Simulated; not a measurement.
# NbAgO3 (Pm-3m): a soft mode frozen in, part 2 of 2

Which phase does NbAgO3 (Pm-3m) fall into along its unstable mode, and how much energy does it gain?

DFT PBEsol, scalar-relativistic, plane waves, PAW; PAW set soft_1.

So far, highest frequency on the path or at a solved wavevector (cm⁻¹): step 2 (response at finite wavevector) 924. Also lowest frequency on the path (cm⁻¹): step 2 -179.

### 4. The mode frozen in, largest atomic shift 0.32 Å

The atoms are moved along the unstable eigenvector, the largest shift by 0.32 Å, with the cell fixed.

The input, input.yaml:

```yaml
crystal:
  lattice:
    - [-3.9502618676, 0.0, 0.0]
    - [0.0, -3.9502618676, -3.9502618676]
    - [0.0, -3.9502618676, 3.9502618676]
  atoms:
    - { symbol: Nb, position: [0.0, 0.5, 0.5] }
    - { symbol: Nb, position: [0.0, 0.0, 0.0] }
    - { symbol: Ag, position: [0.5, 0.0, 0.5] }
    - { symbol: Ag, position: [0.5, 0.5, 0.0] }
    - { symbol: O, position: [0.5, 0.5, 0.5] }
    - { symbol: O, position: [0.5, 0.0, 0.0] }
    - { symbol: O, position: [0.0, 0.2094963561, 0.2905036439] }
    - { symbol: O, position: [0.0, 0.7905036439, 0.7094963561] }
    - { symbol: O, position: [0.0, 0.2905036439, 0.7905036439] }
    - { symbol: O, position: [0.0, 0.7094963561, 0.2094963561] }
kpoints:
  mp_grid: { grid: [8, 6, 6] }
hamiltonian:
  xc: pbesol
  pseudopotentials: { kind: paw, paw: { folder: soft_1 }, xc_functional: pbe }
scf:
  occupations: { method: gaussian, width: 0.02 }
output:
  forces: true
  stress: true
  eigenvalues: true
  write_density: true
  write_potential: true
  elf: true
  volumetric_format: npy
```

On the command line:

```bash
> dft run input.yaml --threads 4 --pin off --max-ram 10240MiB --backend cpu --events-out ev --progress --plain --runs-dir out
```

Numbers of over 12 decimals in the logs are rounded to 6 here.

The log of the run:

```text
[...]
Crystal: 10 atoms, lattice volume = 123.284 Å³
Basis set: ecut = 420 eV, 2441 PW (Γ), exchange–correlation on 54×80×80 points (8 copies of the dense FFT grid, shifted against one another)
Bands: 60, of which v1, the nominal top of the filled ones, is band 50 counted from 1 (49 counted from 0)
Symmetry: 16 space group operations
[...]
k-points: 50 of 288
[...]
k-point 0: bands = [... 46 lower, 9.5808, 10.4393, 10.4393, 10.5448, 12.2478, 12.2478, 12.3229, 12.8301, ... 6 higher]
  k-point 1: bands = [... 46 lower, 9.7698, 10.4398, 10.4459, 10.5535, 12.4130, 12.4155, 12.6136, 13.1859, ... 6 higher]
  k-point 2: bands = [... 46 lower, 10.1327, 10.4372, 10.4477, 10.5285, 12.8476, 12.8645, 13.1659, 13.9811, ... 6 higher]
  k-point 49: bands = [... 46 lower, 10.2756, 10.2756, 10.7981, 10.7981, 14.4278, 14.4278, 14.7482, 14.7482, ... 6 higher]
[key lines of the parts left out:]
SCF converged after 8 iterations
Free energy (F): -27403.881610 eV
Fermi energy:    11.491875 eV
P = ⅓ Tr σ = -3.4129 GPa (-34.129 kbar)
```

The job ended after 7.5 s (4 threads of Arm Neoverse V2, shared host; peak memory 0.64 GiB; 29 s of CPU time).

Numbers from this step:

- pressure: -3.413 GPa
- gap on the k-mesh: 1.131 eV
- energy from the undistorted cell: -19.84 meV/atom

The energy, extrapolated to zero smearing, is -19.84 meV/atom against the undistorted cell.

The run ends at a pressure of -3.41 GPa, with forces up to 0.14 eV/Å.

### 5. Energy along the mode, all amplitudes (two of the runs are shown above)

An imaginary frequency means negative curvature, so the energy should fall and then rise again as anharmonic terms take over.

This step gave:

```yaml
depth_at_the_lowest_point_sampled: 19.84 meV/atom
largest_atomic_shift_at_that_point: 0.32 Å
```

Energy from the parent against largest atomic shift:

```
largest atomic shift (Å)  energy from the parent (meV/atom)
                   0.000                                  0
                   0.040                             -0.493
                   0.080                              -1.93
                   0.140                              -5.60
                   0.220                              -12.2
                   0.320                              -19.8
                   0.450                              -19.7
                   0.600                               12.3
```

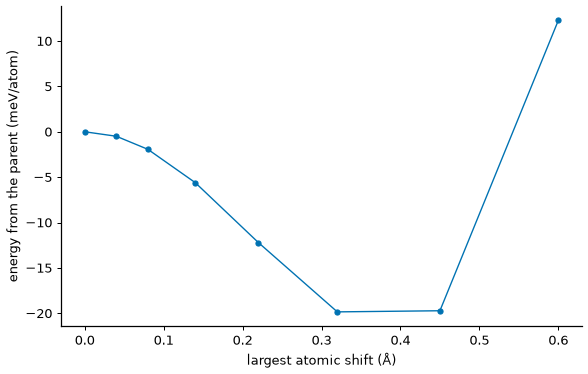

Energy from the parent, plotted against largest atomic shift.

Displacement at unit largest shift by atom:

```
atom  x (Å)  y (Å)  z (Å)  size
 Nb1   0.00   0.00   0.00  0.00
 Nb2   0.00   0.00   0.00  0.00
 Ag3   0.00   0.00   0.00  0.00
 Ag4   0.00   0.00   0.00  0.00
  O5   0.00   0.00   0.00  0.00
  O6   0.00   0.00   0.00  0.00
  O7   0.00   0.00   1.00  1.00
  O8   0.00   0.00  -1.00  1.00
  O9   0.00  -1.00   0.00  1.00
 O10   0.00   1.00   0.00  1.00
```

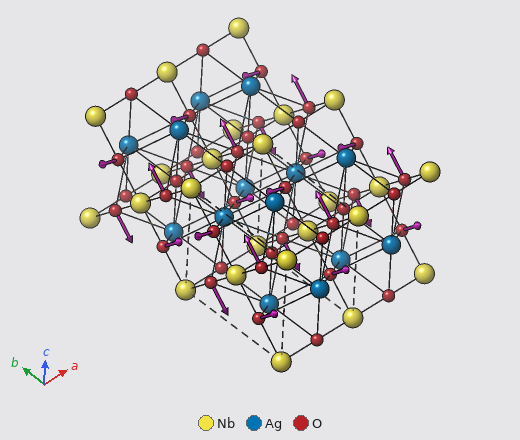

Displacement at unit largest shift as arrows, the longest 1 Å. 2×2×1 cells are drawn. Some periodic images of atoms are drawn too.

The lowest of the steps tried is at 0.32 Å, 19.8 meV/atom below the parent; the bottom of the well need not coincide with a step.

### 6. Relaxation from the frozen mode

Starting from the lowest point found, all atoms and the cell are let go, so that strain and other modes of the same symmetry can join in.

Edit input.yaml of step 4 so:

```diff
@@ -22,3 +22,3 @@
 scf:
-  occupations: { method: gaussian, width: 0.02 }
+  occupations: { method: fixed }
 output:
@@ -27,5 +27,6 @@
   eigenvalues: true
-  write_density: true
-  write_potential: true
-  elf: true
-  volumetric_format: npy
+relax:
+  adjacent_minimum: "off"
+  f_tol: 0.002
+  max_steps: 120
+  cell: { stress_tol: 0.03 }
```

The log of the run:

```text
[...]
Crystal: 10 atoms, lattice volume = 123.284 Å³
Basis set: ecut = 420 eV, 2441 PW (Γ), exchange–correlation on 54×80×80 points (8 copies of the dense FFT grid, shifted against one another)
Bands: 60, of which v1, the nominal top of the filled ones, is band 50 counted from 1 (49 counted from 0)
Symmetry: 16 space group operations
[...]
k-points: 50 of 288
[...]
SCF iter   1: F=—  HF=-27406.351654 eV  |F-HF|=—  |Δ(HF+E_count)|=         —  Δρ=8.27e-2  dr2=9.86e0  ethr=3.10e-3  ⟨swp⟩=4.0  Hψ=8868  notcnv=0  defer=203
[...]
SCF iter   9: F=-27403.881610 eV  HF=-27403.881610 eV  |F-HF|=2.31e-8  |Δ(HF+E_count)|=   2.21e-7  Δρ=9.56e-6  dr2=8.48e-8  ethr=1.00e-10  ⟨swp⟩=9.1  Hψ=13788  notcnv=0
SCF 1 converged in 9 iterations: F = -27403.881610 eV  dr2 = 8.48e-8
[...]
relax step   1: F+E_penalty+E_count = -27403.88161005 eV  Δ(F+E_penalty+E_count) = +0.000e0 eV  max|allowed force component| = 1.408e-1 eV/Å  Δτ_max = 0.0000 Å  P = -3.413 GPa  Ω = 123.284 Å³  (9 SCF iters, dr2 threshold 1.00e-7 eV, accepted)
Crystal: 10 atoms, lattice volume = 120.338 Å³
Basis set: ecut = 420 eV, 2377 PW (Γ), exchange–correlation on 54×80×80 points (8 copies of the dense FFT grid, shifted against one another)
[...]
iter 1 solved again at ethr=1.55e-5 eV; its pass at ethr=3.10e-3 eV (dr2=1.55e-2 eV) is discarded
[...]
SCF iter   6: F=-27403.948691 eV  HF=-27403.948691 eV  |F-HF|=1.50e-7  |Δ(HF+E_count)|=   4.09e-6  Δρ=2.89e-5  dr2=7.80e-7  ethr=1.00e-9  ⟨swp⟩=9.9  Hψ=15155  notcnv=0
SCF 2 converged in 6 iterations: F = -27403.948691 eV  dr2 = 7.80e-7
relax step   2: F+E_penalty+E_count = -27403.94869119 eV  Δ(F+E_penalty+E_count) = -6.708e-2 eV  max|allowed force component| = 1.752e-1 eV/Å  Δτ_max = 0.0450 Å  P = +0.676 GPa  Ω = 120.338 Å³  energy of the carried Pulay correction = +7.133e-3 eV  (6 SCF iters, dr2 threshold 1.00e-6 eV, accepted)
Crystal: 10 atoms, lattice volume = 119.453 Å³
Basis set: ecut = 420 eV, 2361 PW (Γ), exchange–correlation on 54×80×80 points (8 copies of the dense FFT grid, shifted against one another)
[...]
SCF iter   6: F=-27403.977233 eV  HF=-27403.977233 eV  |F-HF|=4.57e-7  |Δ(HF+E_count)|=   5.31e-7  Δρ=2.82e-5  dr2=8.30e-7  ethr=1.00e-9  ⟨swp⟩=11.2  Hψ=13593  notcnv=0
SCF 3 converged in 6 iterations: F = -27403.977233 eV  dr2 = 8.30e-7
relax step   3: F+E_penalty+E_count = -27403.97723269 eV  Δ(F+E_penalty+E_count) = -2.854e-2 eV  max|allowed force component| = 6.425e-2 eV/Å  Δτ_max = 0.0620 Å  P = +0.769 GPa  Ω = 119.453 Å³  energy of the carried Pulay correction = +9.311e-3 eV  (6 SCF iters, dr2 threshold 1.00e-6 eV, accepted)
[...]
relax step   4: F+E_penalty+E_count = -27403.97937785 eV  Δ(F+E_penalty+E_count) = -2.145e-3 eV  max|allowed force component| = 9.391e-3 eV/Å  Δτ_max = 0.0209 Å  P = +0.024 GPa  Ω = 119.570 Å³  energy of the carried Pulay correction = +9.021e-3 eV  (5 SCF iters, dr2 threshold 1.00e-6 eV, accepted)
[...]
relax step   5: F+E_penalty+E_count = -27403.97937536 eV  Δ(F+E_penalty+E_count) = +2.485e-6 eV  max|allowed force component| = 5.197e-4 eV/Å  Δτ_max = 0.0045 Å  P = +0.001 GPa  Ω = 119.652 Å³  energy of the carried Pulay correction = +8.820e-3 eV  (5 SCF iters, dr2 threshold 8.59e-8 eV, accepted)
[...]
relax step   6: F+E_penalty+E_count = -27403.97240884 eV  Δ(F+E_penalty+E_count) = +6.967e-3 eV  max|allowed force component| = 4.488e-4 eV/Å  Δτ_max = 0.0000 Å  P = -0.114 GPa  Ω = 119.652 Å³  stress off target by 1.32e-1 GPa  SCF on the basis re-selected at this cell (its energy is not comparable with the rows above)  (8 SCF iters)
[...]
relax step   7: F+E_penalty+E_count = -27403.97262573 eV  Δ(F+E_penalty+E_count) = -2.169e-4 eV  max|allowed force component| = 8.857e-5 eV/Å  Δτ_max = 0.0009 Å  P = -0.000 GPa  Ω = 119.576 Å³  energy of the carried Pulay correction = +1.865e-4 eV  (4 SCF iters, dr2 threshold 4.39e-8 eV, accepted)
[...]
SCF iter   6: F=-27403.972418 eV  HF=-27403.972418 eV  |F-HF|=1.82e-11  |Δ(HF+E_count)|=  4.37e-11  Δρ=1.82e-7  dr2=2.20e-11  ethr=1.00e-12  ⟨swp⟩=10.4  Hψ=11927  notcnv=0
SCF 8 converged in 6 iterations: F = -27403.972418 eV  dr2 = 2.20e-11
relax step   8: F+E_penalty+E_count = -27403.97241832 eV  Δ(F+E_penalty+E_count) = +2.074e-4 eV  max|allowed force component| = 7.133e-5 eV/Å  Δτ_max = 0.0000 Å  P = -0.002 GPa  Ω = 119.576 Å³  stress off target by 2.98e-3 GPa  SCF on the basis re-selected at this cell (its energy is not comparable with the rows above)  (6 SCF iters)
[...]
SCF converged after 6 iterations
Free energy (F): -27403.972418 eV
[...]
Internal energy: -27403.972418 eV  (E = F + TS)
E sigma→0 (E₀):  -27403.972418 eV
Fermi energy:    11.753940 eV
[...]
--- Forces (eV/Å), atoms counted from 1 ---
  atom   1  Nb    -0.00000000     0.00000000    -0.00000000
  atom   2  Nb     0.00000000     0.00000000    -0.00000000
  atom   3  Ag     0.00000000     0.00000000     0.00000000
  atom   4  Ag    -0.00000000     0.00000000    -0.00000000
  atom   5  O      0.00000000     0.00000000     0.00000000
  atom   6  O      0.00000000     0.00000000    -0.00000000
  atom   7  O      0.00000000     0.00000000     0.00007133
  atom   8  O      0.00000000    -0.00000000    -0.00007133
  atom   9  O      0.00000000    -0.00007133    -0.00000000
  atom  10  O      0.00000000     0.00007133     0.00000000
  max |Σ_I F_I| component: 4.34e-19 eV/Å
--- Stress (GPa, compression-positive) ---
        0.000061      -0.000000       0.000000
       -0.000000      -0.002984      -0.000000
        0.000000      -0.000000      -0.002984
  P = ⅓ Tr σ = -0.0020 GPa (-0.020 kbar)
--- Band table (eV; the first three rows and the last of 50) ---
  k-point 0: bands = [... 46 lower, 10.2313, 11.0380, 11.1999, 11.1999, 12.8126, 12.8126, 12.9462, 13.7064, ... 6 higher]
  k-point 1: bands = [... 46 lower, 10.4393, 11.1090, 11.2156, 11.2220, 12.9628, 12.9736, 13.2521, 14.0336, ... 6 higher]
  k-point 2: bands = [... 46 lower, 10.8272, 11.2107, 11.2355, 11.2450, 13.3964, 13.3982, 13.8225, 14.5498, ... 6 higher]
  k-point 49: bands = [... 46 lower, 10.8651, 10.8651, 11.4584, 11.4584, 14.8929, 14.8929, 15.2655, 15.2655, ... 6 higher]
--- Relaxed structure (6 steps of the walk, 6 accepted, 2 SCFs on fresh bases) ---
  F+E_penalty+E_count = -27403.97241832 eV   max|allowed force component| = 7.133e-5 eV/Å   (the final SCF, on the basis selected at the relaxed cell)
  cell:  # Å, volume = 119.5756 Å³
    - [-3.952176, 0, 0]
    - [0, -3.889450, -3.889450]
    - [0, -3.889450, 3.889450]
  atoms:
    - { symbol: Nb, position: [0, 0.5, 0.5] }
    - { symbol: Nb, position: [0, 0, 2.1957069355388665e-19] }
    - { symbol: Ag, position: [0.5, 0.0, 0.5] }
    - { symbol: Ag, position: [0.5, 0.5, 0.0] }
    - { symbol: O, position: [0.5, 0.5, 0.5] }
    - { symbol: O, position: [0.5, 0, 2.1957069355388665e-19] }
    - { symbol: O, position: [0, 0.193760, 0.306240] }
    - { symbol: O, position: [0, 0.806240, 0.693760] }
    - { symbol: O, position: [0, 0.306240, 0.806240] }
    - { symbol: O, position: [0, 0.693760, 0.193760] }
```

Wall time 45 s (4 threads); peak memory 0.66 GiB.

Step by step:

```
step  energy less that of the first step (eV)  largest force component (eV/Å)  pressure (GPa)  volume (Å³)
   1                                   0.0000                          0.1408           -3.41       123.28
   2                                  -0.0671                          0.1752            0.68       120.34
   3                                  -0.0956                          0.0643            0.77       119.45
   4                                  -0.0978                          0.0094            0.02       119.57
   5                                  -0.0978                          0.0005            0.00       119.65
  6*                                  -0.0908                          0.0004           -0.11       119.65
   7                                  -0.0910                          0.0001            0.00       119.58
  8*                                  -0.0908                          0.0001            0.00       119.58
```

Relaxation steps marked * repeat the geometry before them on a plane-wave basis chosen anew for their cell, so energy and pressure can jump there.

The run keeps the 16 symmetry operations that it works with, so distortions that break them were not tested.

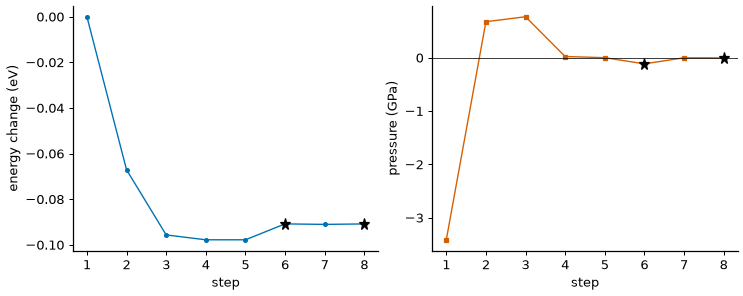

Energy and pressure along the relaxation. Stars mark steps on a basis chosen anew.

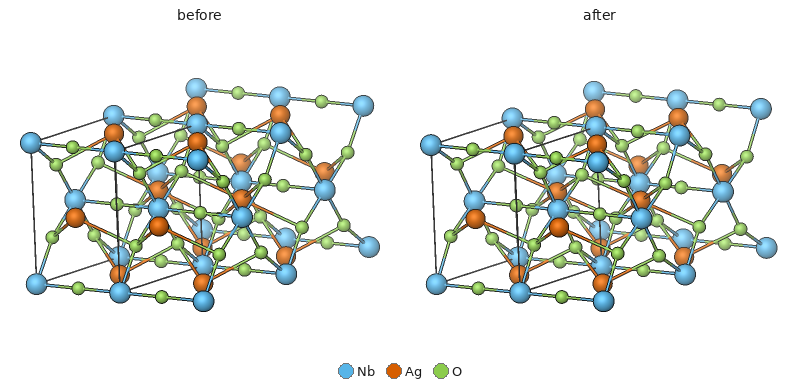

Before and after, at one scale.

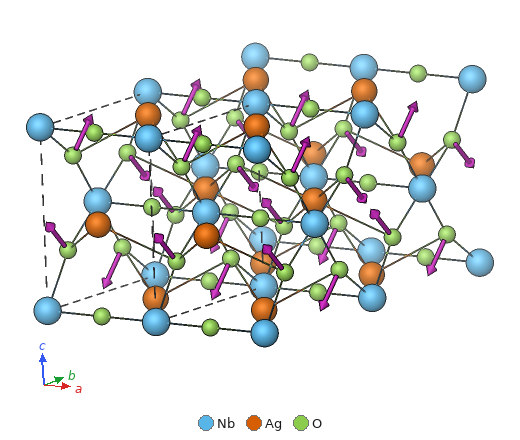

Displacements in the relaxation, exaggerated, measured against the changing cell; the longest in the cell stands for 0.12 Å. 2×2×1 cells are drawn. Some periodic images of atoms are drawn too.

```
     cell as run  before  after  change
           a (Å)   3.950  3.952  +0.0 %
           b (Å)   5.587  5.501  -1.5 %
           c (Å)   5.587  5.501  -1.5 %
volume (Å³/atom)   12.33  11.96  -3.0 %
```

The atoms that moved most (Å, as changes of fractional coordinates times the final cell):

```
atom     dx      dy      dz  length
  O9  0.000  -0.122   0.000   0.122
 O10  0.000   0.122   0.000   0.122
  O7  0.000   0.000   0.122   0.122
  O8  0.000   0.000  -0.122   0.122
```

This step gave:

- pressure: -0.001969 GPa
- gap on the k-mesh: 0.8374 eV
- volume per atom: 11.96 Å³

The distorted start has space group P4/mbm; the relaxation ends in P4/mbm.

### 7. The new phase in its own primitive cell

The relaxed structure is symmetrised, reduced to its primitive cell and relaxed tightly, as its phonons need.

The input, input.yaml:

```yaml
crystal:
  lattice:
    - [5.5005131329, 0.0, 0.0]
    - [0.0, 5.5005131329, 0.0]
    - [0.0, 0.0, 3.9521761702]
  atoms:
    - { symbol: Nb, position: [0.5, 0.5, 0.0] }
    - { symbol: Nb, position: [0.0, 0.0, 0.0] }
    - { symbol: Ag, position: [0.0, 0.5, 0.5] }
    - { symbol: Ag, position: [0.5, 0.0, 0.5] }
    - { symbol: O, position: [0.5, 0.5, 0.5] }
    - { symbol: O, position: [0.0, 0.0, 0.5] }
    - { symbol: O, position: [0.1937597366, 0.3062402634, 0.0] }
    - { symbol: O, position: [0.8062402634, 0.6937597366, 0.0] }
    - { symbol: O, position: [0.3062402634, 0.8062402634, 0.0] }
    - { symbol: O, position: [0.6937597366, 0.1937597366, 0.0] }
kpoints:
  mp_grid: { grid: [6, 6, 8] }
hamiltonian:
  xc: pbesol
  pseudopotentials: { kind: paw, paw: { folder: soft_1 }, xc_functional: pbe }
scf:
  occupations: { method: fixed }
output:
  forces: true
  stress: true
  eigenvalues: true
relax:
  adjacent_minimum: "off"
  f_tol: 0.001
  max_steps: 60
  cell: { stress_tol: 0.01 }
```

The log of the run:

```text
[...]
Crystal: 10 atoms, lattice volume = 119.576 Å³
Basis set: ecut = 420 eV, 2361 PW (Γ), exchange–correlation on 80×80×54 points (8 copies of the dense FFT grid, shifted against one another)
Bands: 60, of which v1, the nominal top of the filled ones, is band 50 counted from 1 (49 counted from 0)
Symmetry: 16 space group operations
[...]
k-points: 50 of 288
[...]
- { symbol: Nb, position: [0.0, 0.0, 0.0] }
    - { symbol: Ag, position: [0.0, 0.5, 0.5] }
    - { symbol: Ag, position: [0.5, 0.0, 0.5] }
    - { symbol: O, position: [0.5, 0.5, 0.5] }
    - { symbol: O, position: [0.0, 0.0, 0.5] }
    - { symbol: O, position: [0.193760, 0.3062402634, 0.0] }
    - { symbol: O, position: [0.8062402634, 0.6937597366, 0.0] }
    - { symbol: O, position: [0.3062402634, 0.8062402634, 0.0] }
    - { symbol: O, position: [0.6937597366, 0.193760, 0.0] }
[key lines of the parts left out:]
SCF converged after 9 iterations
Free energy (F): -27403.972418 eV
Fermi energy:    11.753940 eV
P = ⅓ Tr σ = -0.0020 GPa (-0.020 kbar)
```

The job ended after 13 s (4 threads; peak memory 0.64 GiB).

Little changed from the start: no atom moved by 0.005 Å and no cell edge by 0.1 %.

Numbers from this step:

| Property | Result |
| --- | --- |
| pressure | -0.001972 GPa |
| direct gap on mesh | 0.8374 eV |

The largest force component left is 0.050 meV/Å and the pressure is -0.002 GPa, within the tolerances set. The cell now holds 11.96 Å³/atom.

### 8. The phases reached

The phases reached along the modes that were followed are set side by side.

Energies are those of the first relaxation, on the mesh of the frozen mode; space group, volume and gap are those of the last relaxation. Phases, by row:

```
                mode frozen in  space group  energy from parent (meV/atom)  volume (Å³/atom)  gap on mesh (eV)  lowest zone-centre optical mode (cm⁻¹)  largest shift (Å)
                        parent        Pm-3m                              0             12.33             1.403                                       –                  –
      q = (0, 0, 0), 179i cm⁻¹         P4mm                          -5.65             12.42             1.435                                   -96.6               0.13
      q = (0, 0, 0), 179i cm⁻¹          R3m                          -6.41             12.42             1.721                                    60.5              0.118
      q = (0, 0, 0), 179i cm⁻¹         Amm2                          -6.65             12.42             1.654                                    51.7               0.13
q = (0, -0.5, -0.5), 162i cm⁻¹       P4/mbm                         -28.92             11.96             0.837                                       –              0.437
```

### 9. Results

- unstable mode of the parent: q = (0, -0.5, -0.5), 162i cm⁻¹
- depth at the lowest point sampled: 19.8 meV/atom
- largest atomic shift at that point: 0.32 Å
- space group reached (within 0.01 Å): P4/mbm
- energy gained over the parent (first relaxation, on the mesh of the frozen mode): 28.9 meV/atom
- volume per atom, phase reached: 12.0 Å³
- gap on the k-mesh, phase reached: 0.837 eV

Along this mode the structure falls into P4/mbm, 28.9 meV/atom below the parent. At the parent's cell the well is 19.84 meV/atom deep on the steps tried, with its lowest point at a shift of 0.32 Å. Relaxing atoms and cell changes the gain by +9.08 meV/atom against the lowest step (energies at zero smearing). The modes of the phase reached were not computed on this path. Of the 4 patterns followed to their end from this parent, this one reaches the lowest energy. Each path keeps the symmetry of its pattern, so a lower phase may lie along a pattern not tried. The PAW files were made for PBE and serve the other functionals too.

[Logs are printed without paths, hosts, clocks, repeated set-up lines and the standing remarks that a program may print on its own settings, such as how far it seeks lower states.]

[Hosts, paths, dates, database ids (printed as entryN), source tags and the programs' standing remarks are cut or masked in the printed files.]
